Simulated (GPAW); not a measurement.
The F K edge of atom 3 in ScF3 (R-3c), with 2 Sc at 1.99 Å (bent, 149°, site symmetry 2), was computed in 3 ways: excited-electron core hole (neutral cell), full core hole (charged cell) and no core hole. Program and functional: GPAW, LDA, Gaussian full width 0.9 eV up to 4 eV, rising linearly to 3.5 eV at 25 eV; cells of 8 atoms.

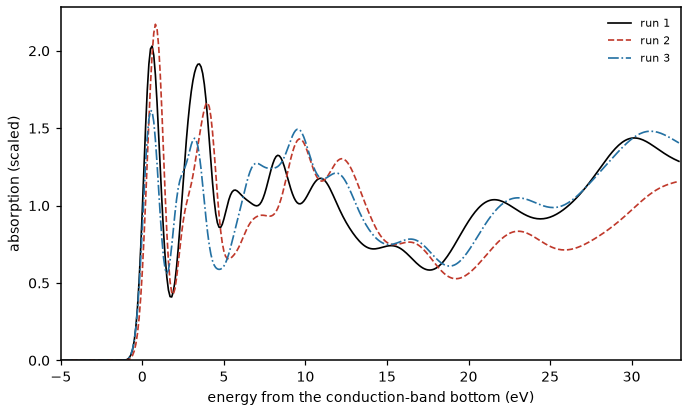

Each run is counted from its own lowest empty level or Fermi level and scaled to a mean of 1 over its first 20 eV.

Which run is which?

Run 1: excited-electron core hole (neutral cell) (area from −2 to 6 eV 7.7, main maxima 0.6 eV (2.03), 3.5 eV (1.92), 8.3 eV (1.33) and 10.9 eV (1.18)). Run 2: no core hole (area from −2 to 6 eV 6.9, main maxima 0.8 eV (2.17), 4.0 eV (1.66), 9.7 eV (1.43) and 12.2 eV (1.30)). Run 3: full core hole (charged cell) (area from −2 to 6 eV 6.2, main maxima 0.5 eV (1.62), 3.2 eV (1.44), 7.0 eV (1.27) and 9.5 eV (1.49)). With each curve scaled to its own mean, the area from −2 to 6 eV with the hole is 7.7 against 6.9, and the centre of weight from −1 to 20 eV moves by -0.4 eV (first and strongest maxima below 20 eV: 0.8 eV (2.17), 4.0 eV (1.66) and 9.7 eV (1.43) without the hole, 0.6 eV (2.03), 3.5 eV (1.92) and 8.3 eV (1.33) with it); the shape changes all the same, by 27 % r.m.s.

Wall times in the study that this comes from, which may hold more runs than are used here (GPAW, LDA, ScF3, 8 atoms, cutoff 500 eV), all on 4 MPI ranks of Intel Xeon Platinum 8488C (Sapphire Rapids), shared host:

| run | k-mesh | spectrum's k-mesh | empty bands | core hole | wall time |
| --- | --- | --- | --- | --- | --- |
| SCF | 6×6×6 | – | – | – | 66 s |
| core-level spectrum | 6×6×6 | 5×5×5 | 80 | – | 2.2 min |
| core-level spectrum | 4×4×4 | 5×5×5 | 80 | FCH | 85 s |
| core-level spectrum | 4×4×4 | 5×5×5 | 80 | XCH | 94 s |

[Hosts, paths, dates, database ids (printed as entryN), source tags and the programs' standing remarks are cut or masked in the printed files.]

[Lists of maxima count a maximum above −3 eV only where it reaches 4 % of the highest in the window and stands out from its surroundings by 2 % of it (1.5 % where it reaches 55 %); shoulders and weaker maxima are passed over, and of the rest the first, up to two pre-edge ones and the few strongest are named.]
